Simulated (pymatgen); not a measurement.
# Replacing Ru by Os in Cr₃Ru: what the powder lines tell

Cr₃Ru in the orthorhombic space group Cmmm, a = 2.884 Å, b = 4.260 Å and c = 8.088 Å (computed by DFT). Kinematic patterns for Mo Kα radiation (0.7107 Å), with 20 %, 30 % and 40 % of the Ru atoms replaced at random by Os. Each pattern is scaled to its strongest line.

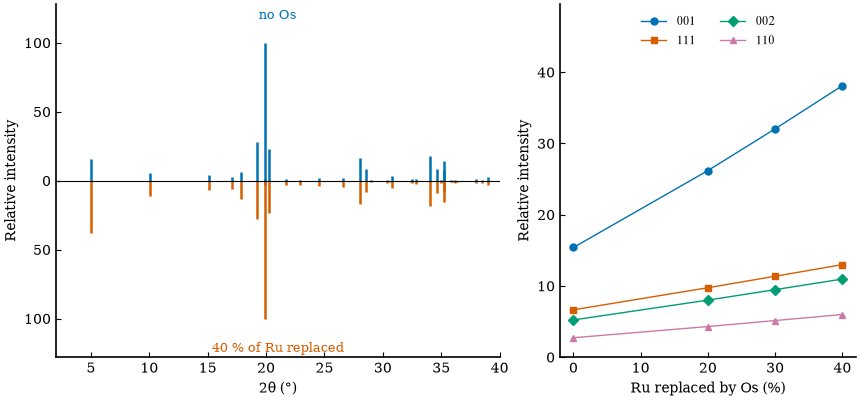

(001) at 5.04° changes most, from 15 % of the strongest line to 38 %. Os has 76 electrons, Ru 44, so the site scatters X-rays more strongly, and lines in which it adds to or cancels the other atoms grow or fade. The cell was kept fixed, so the lines stay where they are; in a real solid solution the lattice constants would change too and shift them. Whether Cr₃Ru takes this structure at room conditions isn't tested here.

Measured cost of the runs behind these results (pymatgen, X-ray powder pattern, Cr3Ru): 3 runs, 1.5 to 1.6 s each, on 1 thread of Arm Neoverse V1, shared host.
